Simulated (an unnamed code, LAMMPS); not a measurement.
# Glassy 57SiO2-27Al2O3-16BaO (mol %) (149 atoms): cheaper and dearer calculations compared

One fixed geometry of glassy 57SiO2-27Al2O3-16BaO (mol %) (149 atoms) is solved on a ladder of settings. A setting counts as converged where the r.m.s. difference of forces stays under 1 % of the r.m.s. force.

Method: Kohn-Sham DFT, PBE, PAW (set soft_2), plane waves, in the unnamed code.

### Step 1. Set-up

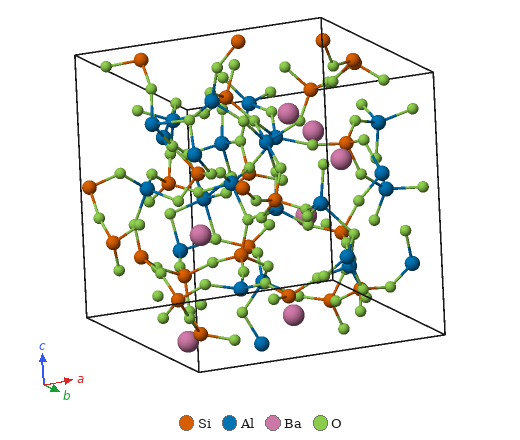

Start, viewed from a free direction; silicon orange, aluminium blue, barium pink, oxygen green. Bonds to atoms that aren't drawn are left out. Some periodic images of atoms are drawn too.

The cell holds 149 atoms: 25 Si, 24 Al, 7 Ba and 93 O. Its edges and angles: a = 12.514 Å, b = 12.514 Å, c = 12.514 Å, α = 90.0°, β = 90.0°, γ = 90.0°. 149 atoms (25 Si, 24 Al, 7 Ba, 93 O) placed at random at 3.22 g/cm³, melted at 4000 K for 10 ps at fixed volume with the Morse and Coulomb pair potential with partial charges (Pedone, Malavasi, Menziani, Cormack and Segre, J. Phys. Chem. B 110, 11780 (2006)). Quenched from 4000 K to 300 K at 25 K/ps and fixed volume, held 5 ps.

Before any run, some limits are plain. The quench rate of 25 K/ps is orders of magnitude faster than experiment, which tends to freeze in extra defects. The network of bonds at the start is that of the classical potential that made the cell, and needn't be the one that DFT or experiment would give. Only the Γ point is sampled, in a cell whose shortest periodic width is 13 Å. The levels lack spin–orbit coupling, which is large for the heavy elements here.

### Step 2. The classical run that made the cell

A classical potential supplies the starting structure, since it reaches far longer times than DFT.

This step: classical MD, Morse and Coulomb pair potential with partial charges (Pedone, Malavasi, Menziani, Cormack and Segre, J. Phys. Chem. B 110, 11780 (2006)) (LAMMPS 22 Jul 2025 - Update 4).

File in.lmp:

```
# melt-quench of Si25Al24Ba7O93
units metal
atom_style charge
boundary p p p
region box block 0 12.5140 0 12.5140 0 12.5140
create_box 4 box
mass 1 28.0850   # Si
mass 2 26.9815   # Al
mass 3 137.3270   # Ba
mass 4 15.9990   # O
create_atoms 1 random 25 254758 NULL overlap 1.5 maxtry 2000
create_atoms 2 random 24 254765 NULL overlap 1.5 maxtry 2000
create_atoms 3 random 7 254772 NULL overlap 1.5 maxtry 2000
create_atoms 4 random 93 254779 NULL overlap 1.5 maxtry 2000
pair_style hybrid/overlay pedone 5.5 coul/long 8.0
pair_coeff * * coul/long
pair_coeff 1 4 pedone 0.340554 2.006700 2.100000 1   # Si-O
pair_coeff 2 4 pedone 0.361581 1.900442 2.164818 0.9   # Al-O
pair_coeff 3 4 pedone 0.065011 1.547596 3.393410 5   # Ba-O
pair_coeff 4 4 pedone 0.042395 1.379316 3.618701 22   # O-O
set type 1 charge 2.4
set type 2 charge 1.8
set type 3 charge 1.2
set type 4 charge -1.2
kspace_style pppm 1.0e-4
neigh_modify delay 0 every 1 check yes
thermo_style custom step time temp pe press density
thermo_modify norm yes
timestep 0.002
thermo 100
min_style cg
minimize 1e-4 1e-4 200 2000
reset_timestep 0
velocity all create 4000 254759 mom yes dist gaussian
# [... 11 lines left out ...]
fix md all nvt temp 4000 300 0.2
run 74000 post no
unfix md
thermo 1250
fix md all nvt temp 300 300 0.2
run 2500 post no
unfix md
write_dump all custom glass.dump id type xs ys zs modify sort id
```

Started as:

```bash
$ lmp -in in.lmp -log none -nocite
```

Numbers of over 12 decimals in the logs are rounded to 6 here.

The log of the run:

```text
LAMMPS (22 Jul 2025 - Update 4)
Created orthogonal box = (0 0 0) to (12.514 12.514 12.514)
Created 25 atoms
Created 24 atoms
Created 7 atoms
Created 93 atoms
PPPM initialization ...
  G vector (1/distance) = 0.39011539
  grid = 15 15 15
  estimated relative force accuracy = 3.9802089e-05
   Step          Time           Temp          PotEng         Press         Density
         0   0              0              0.43486567     747910.46      3.2189619
        95   0.19           0             -14.891092     -21932.238      3.2189619
Minimization stats:
  Stopping criterion = energy tolerance
  Energy initial, next-to-last, final =
     0.434865672213525  -14.8897397165835   -14.891091802306
  Force two-norm initial, final = 418.74101 2.6224
  Iterations, force evaluations = 95 123
   Step          Time           Temp          PotEng         Press         Density
[... 7 lines left out ...]
      2499   4.998          4038.059      -14.330094      28114.419      3.2189619
      3332   6.664          3340.0156     -14.334536      35210.48       3.2189619
      4165   8.33           3819.9339     -14.362034      8091.4116      3.2189619
      4998   9.996          4515.8052     -14.382551      63464.708      3.2189619
      5831   11.662         3716.8252     -14.377794      3948.9307      3.2189619
[... 1 line left out ...]
   Step          Time           Temp          PotEng         Press         Density
[... 11 lines left out ...]
     80000   160            299.31912     -15.005723     -29456.419      3.2189619
   Step          Time           Temp          PotEng         Press         Density
     80000   160            299.31912     -15.005723     -29456.419      3.2189619
     81250   162.5          291.78402     -15.006258     -27935.049      3.2189619
     82500   165            268.47688     -15.009766     -25609.93       3.2189619
```

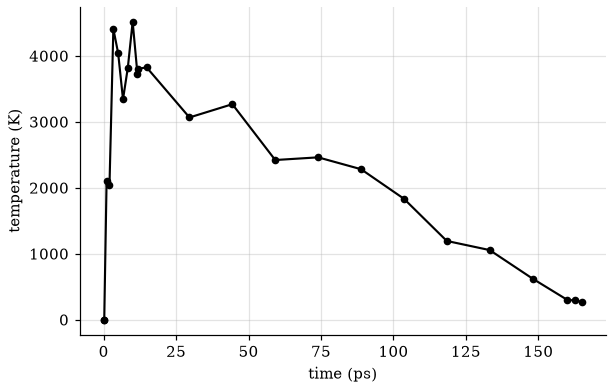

Temperature against time.

### Step 3. Plane-wave single point

The first run fixes the reference, at a cutoff of 420 eV.

File input.yaml:

```yaml
crystal:
  lattice:
    - [12.514, 0.0, 0.0]
    - [0.0, 12.514, 0.0]
    - [0.0, 0.0, 12.514]
  atoms:
    - { symbol: Si, position: [0.13922, 0.48765, 0.59244] }
    - { symbol: Si, position: [0.63636, 0.05642, 0.9722] }
    - { symbol: Si, position: [0.7583, 0.4223, 0.84748] }
    - { symbol: Si, position: [0.36987, 0.23867, 0.54512] }
    - { symbol: Si, position: [0.77563, 0.75472, 0.15499] }
    - { symbol: Si, position: [0.58658, 0.90471, 0.16986] }
    - { symbol: Si, position: [0.79088, 0.57333, 0.33049] }
    - { symbol: Si, position: [0.43089, 0.38703, 0.85768] }
    - { symbol: Si, position: [0.86486, 0.59286, 0.9703] }
    - { symbol: Si, position: [0.97738, 0.05968, 0.92841] }
    - { symbol: Si, position: [0.2105, 0.55646, 0.02337] }
    - { symbol: Si, position: [0.65084, 0.00541, 0.40128] }
    - { symbol: Si, position: [0.00357, 0.07022, 0.50962] }
    - { symbol: Si, position: [0.07765, 0.34693, 0.29122] }
    - { symbol: Si, position: [0.13985, 0.5926, 0.26212] }
    - { symbol: Si, position: [0.22677, 0.08967, 0.96768] }
    - { symbol: Si, position: [0.25403, 0.92789, 0.42663] }
    - { symbol: Si, position: [0.69229, 0.28662, 0.0425] }
    - { symbol: Si, position: [0.77311, 0.69071, 0.69757] }
    - { symbol: Si, position: [0.35983, 0.72395, 0.64851] }
    - { symbol: Si, position: [0.66684, 0.26041, 0.4065] }
    - { symbol: Si, position: [0.23611, 0.30842, 0.09735] }
    - { symbol: Si, position: [0.1091, 0.0273, 0.27486] }
    - { symbol: Si, position: [0.98874, 0.29976, 0.9021] }
    - { symbol: Si, position: [0.38906, 0.55431, 0.29717] }
    - { symbol: Al, position: [0.18644, 0.44701, 0.81743] }
    - { symbol: Al, position: [0.57834, 0.46468, 0.42982] }
    - { symbol: Al, position: [0.59956, 0.35537, 0.65642] }
    - { symbol: Al, position: [0.36453, 0.79649, 0.25049] }
    - { symbol: Al, position: [0.46516, 0.36627, 0.11881] }
    - { symbol: Al, position: [0.39093, 0.49168, 0.55844] }
    - { symbol: Al, position: [0.54134, 0.57233, 0.72845] }
    [... 111 atom lines left out ...]
    - { symbol: O, position: [0.78122, 0.27702, 0.35854] }
    - { symbol: O, position: [0.32082, 0.6156, 0.99688] }
    - { symbol: O, position: [0.96371, 0.17336, 0.85705] }
    - { symbol: O, position: [0.77441, 0.95322, 0.69517] }
    - { symbol: O, position: [0.99266, 0.28845, 0.02504] }
    - { symbol: O, position: [0.51646, 0.44049, 0.76767] }
kpoints:
  mp_grid: { grid: [1, 1, 1] }
hamiltonian:
  xc: pbe
scf:
  occupations: { method: fixed }
output:
  forces: true
  stress: true
  populations: true
  dos:
    method: { smearing: { sigma: 0.08 } }
    de: 0.1
    projected: { site_lists: { Al: [Al], Ba: [Ba], O: [O], Si: [Si] } }
  eigenvalues: true
  write_density: true
  write_potential: true
  volumetric_format: npy
```

Started as:

```bash
$ dft run input.yaml --threads 4 --pin off --max-ram 8192MiB --backend cpu --events-out ev --progress --plain --runs-dir out
```

The log of the run:

```text
Engine: dft, aarch64-unknown-linux-gnu
Pseudopotentials: kind: paw
Pseudopotential: Si, paw, valence charge 4, recommended cutoff 420 eV (normal), Si.paw
Pseudopotential: Al, paw, valence charge 3, recommended cutoff 420 eV (normal), Al.paw
Pseudopotential: Ba, paw, valence charge 10, recommended cutoff 420 eV (normal), Ba.paw
Pseudopotential: O, paw, valence charge 6, recommended cutoff 420 eV (normal), O.paw
Functional definition: PBE
  parameter kappa = 0.804
  parameter beta = 0.066725
  exchange = pbe_x(kappa = kappa, mu = beta*pi^2/3)
  correlation = pbe_c(beta = beta)
Crystal: 149 atoms, lattice volume = 1959.695 Å³
Basis set: ecut = 420 eV, 38401 PW (Γ), exchange–correlation on 180×180×180 points (8 copies of the dense FFT grid, shifted against one another)
Bands: 549, of which v1, the nominal top of the filled ones, is band 400 counted from 1 (399 counted from 0)
Symmetry: 1 space group operations
Space group: P1 (ITA 1), of the structure as read, at distance tolerance 1.3e-4 Å
k-points: 1
Non-local potential: Si, projectors of the file, l = 0: 2, l = 1: 2, l = 2: 2
Non-local potential: Al, projectors of the file, l = 0: 2, l = 1: 2, l = 2: 1
Non-local potential: Ba, projectors of the file, l = 0: 3, l = 1: 2, l = 2: 2, l = 3: 2
Non-local potential: O, projectors of the file, l = 0: 2, l = 1: 2, l = 2: 1
PAW form: soft (Blöchl's): semilocal exchange-correlation on the pseudo side does not see the compensation charge
PAW one-centre angular grid: Si, 110 points (default); XC on 64 Gauss nodes
PAW one-centre angular grid: Al, 110 points (default); XC on 64 Gauss nodes
PAW one-centre angular grid: Ba, 194 points (default); XC on 64 Gauss nodes
PAW one-centre angular grid: O, 110 points (default); XC on 64 Gauss nodes
Initial density: superposition of atomic densities (neutral atoms: chi_scale 0, normalization atom), corrected by the library's trained network
Initial wavefunctions: pseudopotential atomic-orbital guess
Functional: x = pbe(κ = 0.804, μ = 0.219515), c = pbe(β = 0.066725)
SCF iter   1: F=—  HF=-123391.075220 eV  |F-HF|=—  |Δ(HF+E_count)|=         —  Δρ=2.08e-3  dr2=1.13e-1  ethr=1.77e-3  ⟨swp⟩=5.0  Hψ=2130  notcnv=0  defer=147
preconditioner: auto → Resta (q_TF=auto, 2.350 Å⁻¹)  ε∞=3.4  [insulator: Δε(μ)=3.472 eV  Ē_g=15.187 eV  n_scr=436 (ndim 8)  ℏωp=23.5 eV  f_vac=0.079  ε∞_Penn≈3.4]
SCF iter   2: F=—  HF=-123391.083829 eV  |F-HF|=—  |Δ(HF+E_count)|=   8.61e-3  Δρ=1.13e-3  dr2=2.88e-2  ethr=1.41e-5  ⟨swp⟩=3.0  Hψ=1033  notcnv=0  defer=147
SCF iter   3: F=—  HF=-123391.088816 eV  |F-HF|=—  |Δ(HF+E_count)|=   4.99e-3  Δρ=5.22e-4  dr2=7.38e-3  ethr=3.60e-6  ⟨swp⟩=2.0  Hψ=739  notcnv=0  defer=147
SCF iter   4: F=—  HF=-123391.088663 eV  |F-HF|=—  |Δ(HF+E_count)|=   1.53e-4  Δρ=1.47e-4  dr2=5.03e-4  ethr=9.23e-7  ⟨swp⟩=2.0  Hψ=739  notcnv=0  defer=147
SCF iter   5: F=—  HF=-123391.088807 eV  |F-HF|=—  |Δ(HF+E_count)|=   1.44e-4  Δρ=8.93e-5  dr2=1.34e-4  ethr=6.29e-8  ⟨swp⟩=2.0  Hψ=724  notcnv=0  defer=147
SCF iter   6: F=—  HF=-123391.088798 eV  |F-HF|=—  |Δ(HF+E_count)|=   8.60e-6  Δρ=3.21e-5  dr2=1.89e-5  ethr=1.67e-8  ⟨swp⟩=2.0  Hψ=778  notcnv=0  defer=146
SCF iter   7: F=—  HF=-123391.094147 eV  |F-HF|=—  |Δ(HF+E_count)|=   5.35e-3  Δρ=1.05e-5  dr2=2.11e-6  ethr=2.37e-9  ⟨swp⟩=2.0  Hψ=940  notcnv=0  defer=145
SCF iter   8: F=—  HF=-123391.094149 eV  |F-HF|=—  |Δ(HF+E_count)|=   2.00e-6  Δρ=7.69e-6  dr2=9.41e-7  ethr=2.63e-10  ⟨swp⟩=2.0  Hψ=795  notcnv=0  defer=145
SCF iter   9: F=-123391.094149 eV  HF=-123391.094149 eV  |F-HF|=2.73e-8  |Δ(HF+E_count)|=   1.07e-8  Δρ=1.54e-6  dr2=4.59e-8  ethr=1.25e-11  ⟨swp⟩=23.0  Hψ=6111  notcnv=0
SCF 1 converged in 9 iterations: F = -123391.094149 eV  dr2 = 4.59e-8
  greatest PAW one-centre occupation: 0.955 electrons in one spin orbital (limit 2), on the Ba atom at site 55 (counted from 0), in its partial waves of l = 0
SCF converged after 9 iterations
Free energy (F): -123391.094149 eV
Harris-Foulkes:  -123391.094149 eV  (|F-HF|=2.73e-8)
Internal energy: -123391.094149 eV  (E = F + TS)
E sigma→0 (E₀):  -123391.094149 eV
Fermi energy:    5.108628 eV
--- Per-component energies (eV) ---
  E_band       = -2376.666930
  E_kinetic    = 19536.023499
  E_local      = -46854.291629  (includes V_loc(G=0)·N_el)
  E_nonlocal   = 5717.019903
  E_hartree    = 17375.006585
  E_xc         = -10474.387860
  E_vxc        = -11703.503812  (∫ρ·V_xc dr)
  E_paw        = -75406.438109  (= ΣΔE_a)
  E_vpaw       = -3822.156519  (= ΣTr[D̂ρ^β])
  E_aug_tail   = 0.237003  (compensation charges beyond the density's cutoff)
  E_ewald      = -33284.263542
  E_smearing   = -0.000000  (= −TS)
  E_closure    = 0.000000  (closes the sum)
  Σ components = -123391.094149   (vs F -123391.094149, Δ=0.00e0)
--- Forces (eV/Å), atoms counted from 1 ---
  atom   1  Si    -0.88556496    -1.86852179     1.47137734
  atom   2  Si    -0.67174189    -2.83591684    -1.57998161
  atom   3  Si     2.20864375    -2.31784195     1.26543485
  atom   4  Si    -3.17425352    -1.30580985     2.86488704
  atom   5  Si     0.37753283     0.14328816    -0.78297922
  atom   6  Si    -0.32035080     2.01661793     1.31591607
  atom   7  Si     1.44081072    -1.25493994     1.84232086
  atom   8  Si     0.10235503    -0.34759335     1.28563379
  atom   9  Si     1.38626901    -1.06596548     2.79326043
  atom  10  Si     0.64533986     1.97314001     0.14579831
  atom  11  Si     1.79150509    -2.00909356     1.85823600
  atom  12  Si     0.35186267     0.67695436     1.12641576
  atom  13  Si     2.22416627     2.08013740    -1.91670869
  atom  14  Si     1.39589778     0.19165512    -1.79127730
[...]
atom 148  O      0.20118388    -0.06991291     4.53608816
  atom 149  O      0.07285065    -0.69537028    -0.00520641
  max |Σ_I F_I| component: 1.41e-4 eV/Å
--- Stress (GPa, compression-positive) ---
        7.611327       0.851316       1.079265
        0.851330       4.783664      -0.560003
        1.079268      -0.559998       2.941850
  P = ⅓ Tr σ = 5.1123 GPa (51.123 kbar)
--- Band table (eV) ---
  k-point 0: bands = ["-22.3051", "-22.0818", "-22.0588", "-21.7747", [... 533 levels ...], "13.9619", "13.9808", "14.0253", "14.0404", "14.0689", "14.0880", "14.1095", "14.1105", "14.1392", "14.1531", "14.1785", "14.2002"]
--- Löwdin populations: 149 sites ---
  site symbol       q [e]
     0     Si      2.2671
     1     Si      2.2754
     2     Si      2.2762
[...]
148      O      6.8038
  spilling = 0.011802 (of n_electrons = 800.000000)
```

Elapsed: 70 s, on 4 threads of Arm Neoverse V1, shared host; peak memory 3.1 GiB.

Reading the cycles: dr2 is the Hartree energy of the density residual (eV), the measure of convergence; HF is the Harris–Foulkes estimate of the energy, which meets the free energy F at convergence.

Read from the output:

- free energy: -123391.0941 eV
- free energy per atom: -828.1281 eV/atom
- SCF cycles: 9
- pressure: 5.112 GPa
- r.m.s. force component: 1.322 eV/Å
- longest force: 5.613 eV/Å
- Fermi energy: 5.109 eV
- gap (highest filled to lowest empty level): 3.343 eV
- spilling of the projection: 0.0118

The r.m.s. force component of 1.3 eV/Å and the pressure of 5.1 GPa set the scale for the differences below.

### Step 4. Functional HSE06

HSE06 mixes in a quarter of exact exchange at short range, which counters self-interaction, at a higher cost.

This step: Kohn-Sham DFT, HSE06, PAW (set soft_2), plane waves (unnamed code).

input.yaml, as its differences from that of step 3:

```diff
@@ -10,3 +10,3 @@
 hamiltonian:
-  xc: pbe
+  xc: hse06
 scf:
@@ -22,4 +22 @@
   eigenvalues: true
-  write_density: true
-  write_potential: true
-  volumetric_format: npy
```

The log of the run:

```text
Warning: output.stress: scf.convergence.dr2_threshold = 1e-7 eV (the SCF's general default) is looser than the 1.6e-9 eV advised for a printed stress (1e-10 eV for each atom of the cell: 149, of which 16 are counted). What an SCF threshold leaves in a stress goes as its square root, and in the free energy as the threshold itself, and one threshold admits the most on a small cell: [...]
Warning: output.stress: scf.exx.energy_threshold = 1e-6 eV is looser than the 1.6e-7 eV advised for a stress under a hybrid functional (1e-8 eV for each atom of the cell: 149, of which 16 are counted). Every SCF of the exchange loop can meet its threshold on dr2 while the loop round them stops early: [...]
Engine: dft, aarch64-unknown-linux-gnu
Pseudopotentials: kind: paw
Pseudopotential: Si, paw, valence charge 4, recommended cutoff 420 eV (normal), Si.paw
Pseudopotential: Al, paw, valence charge 3, recommended cutoff 420 eV (normal), Al.paw
Pseudopotential: Ba, paw, valence charge 10, recommended cutoff 420 eV (normal), Ba.paw
Pseudopotential: O, paw, valence charge 6, recommended cutoff 420 eV (normal), O.paw
[... 5 lines on functional and potentials left out ...]
davidson cushion auto → on  (no smearing: the cushion is to keep the highest requested band from converging to the state above it; pin scf.eigensolver.cushion to override)
Error: memory limit exceeded: the `exchange build` phase needs 9.06 GiB against the run's memory maximum of 8.00 GiB (the exchange builds sum over pairs of orbitals there, since a memory limit declined their separable form; under a limit of 8.51 GiB or more they keep it and this SCF can start, though a later check can ask for more); [...]
with nothing else changed it takes a maximum of at least 8.51 GiB: --max-ram 8.51GiB where that set the maximum, else more of the term that did, and with no share typed, where 8.51 GiB is over 0.8 of the host's memory or its container's limit, [...]
```

Elapsed: 22 s, on 4 threads; peak memory 0.39 GiB.

The run ended with an error.

The program's message: “Error: memory limit exceeded: the `exchange build` phase needs 9.06 GiB against the run's memory maximum of 8.00 GiB (the exchange builds sum over pairs of orbitals there, since a memory limit decline …”

The refusal is over memory: the job needs 9.06 GiB where 8.00 GiB were allowed.

### Step 5. Functional HSE06

After the refusal for memory the run is tried again with basis.xc_grid typed, in the hope of saving memory. Against the reference, the functional becomes HSE06 and the exchange-correlation grid changes.

input.yaml, as its differences from that of step 4:

```diff
@@ -22 +22,3 @@
   eigenvalues: true
+basis:
+  xc_grid: 1
```

The log of the run:

```text
Warning: output.stress: scf.convergence.dr2_threshold = 1e-7 eV (the SCF's general default) is looser than the 1.6e-9 eV advised for a printed stress (1e-10 eV for each atom of the cell: 149, of which 16 are counted). What an SCF threshold leaves in a stress goes as its square root, and in the free energy as the threshold itself, and one threshold admits the most on a small cell: [...]
Warning: output.stress: scf.exx.energy_threshold = 1e-6 eV is looser than the 1.6e-7 eV advised for a stress under a hybrid functional (1e-8 eV for each atom of the cell: 149, of which 16 are counted). Every SCF of the exchange loop can meet its threshold on dr2 while the loop round them stops early: [...]
Engine: dft, aarch64-unknown-linux-gnu
Pseudopotentials: kind: paw
Pseudopotential: Si, paw, valence charge 4, recommended cutoff 420 eV (normal), Si.paw
Pseudopotential: Al, paw, valence charge 3, recommended cutoff 420 eV (normal), Al.paw
Pseudopotential: Ba, paw, valence charge 10, recommended cutoff 420 eV (normal), Ba.paw
Pseudopotential: O, paw, valence charge 6, recommended cutoff 420 eV (normal), O.paw
[... 5 lines on functional and potentials left out ...]
davidson cushion auto → on  (no smearing: the cushion is to keep the highest requested band from converging to the state above it; pin scf.eigensolver.cushion to override)
Error: memory limit exceeded: the `exchange build` phase needs 8.90 GiB against the run's memory maximum of 8.00 GiB (the exchange builds sum over pairs of orbitals there, since a memory limit declined their separable form; under a limit of 8.36 GiB or more they keep it and this SCF can start, though a later check can ask for more); [...]
with nothing else changed it takes a maximum of at least 8.36 GiB: --max-ram 8.36GiB where that set the maximum, else more of the term that did, and with no share typed, where 8.36 GiB is over 0.8 of the host's memory or its container's limit, [...]
```

It took 22 s on 4 threads; peak memory 0.38 GiB.

The run ended with an error.

The program's message: “Error: memory limit exceeded: the `exchange build` phase needs 8.90 GiB against the run's memory maximum of 8.00 GiB (the exchange builds sum over pairs of orbitals there, since a memory limit decline …”

The refusal is over memory: the job needs 8.90 GiB where 8.00 GiB were allowed.

(Part 1 of 3 ends here.)

[Logs are printed without paths, hosts, clocks, repeated set-up lines and the standing remarks that a program may print on its own settings, such as how far it seeks lower states.]

[Hosts, paths, dates, database ids (printed as entryN), source tags and the programs' standing remarks are cut or masked in the printed files.]
